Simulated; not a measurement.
# TiO₂: thermopower of holes and electrons

Rutile (TiO₂) (space group P4₂/mnm, No. 136); a = 4.592 Å and c = 2.957 Å. The bands were computed in the unnamed code with PBEsol on 8 × 8 × 12 k-points. Transport follows from them with one relaxation time τ for all states and with bands that stay as they are when carriers are added. The cell is the measured one.

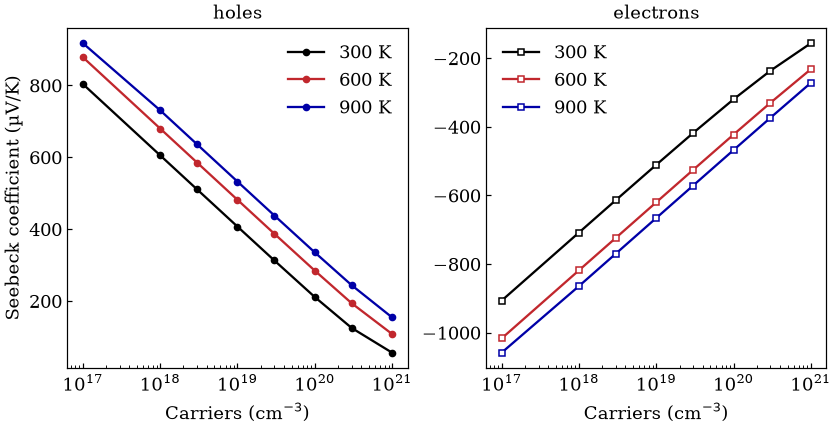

At 300 K and 10²⁰ carriers per cm³, S is 211 µV/K for holes and −320 µV/K for electrons. Between 10¹⁸ and 10¹⁹ cm⁻³ |S| of holes falls by 198 µV/K, close to (k_B/e) ln 10 = 198 µV/K, the step per tenfold doping when carriers are few enough for Boltzmann statistics. From 10²⁰ to 10²¹ cm⁻³ |S| of holes falls by only 155 µV/K; at the heavier doping the Fermi level lies 0.16 eV inside the band. Heating from 300 to 900 K raises |S| at every doping shown.

Wall times in the study that this comes from, which may hold more runs than are used here (unnamed code, PBEsol, TiO2, 6 atoms, cutoff 420 eV), all on 1 × NVIDIA GB200 with 16 threads of Arm Neoverse V2, shared host:

| run | k-mesh | dense mesh | wall time |
| --- | --- | --- | --- |
| SCF | 4×4×6 | – | 1.3 s |
| relaxation of atoms | 6×6×10 | – | 2.8 s |
| SCF, dense-mesh levels and bands, from a saved state | 6×6×10 | 8×8×12 | 2 s |
| SCF and states at listed k-points, from a saved state | 6×6×10 | – | 1.6 s |
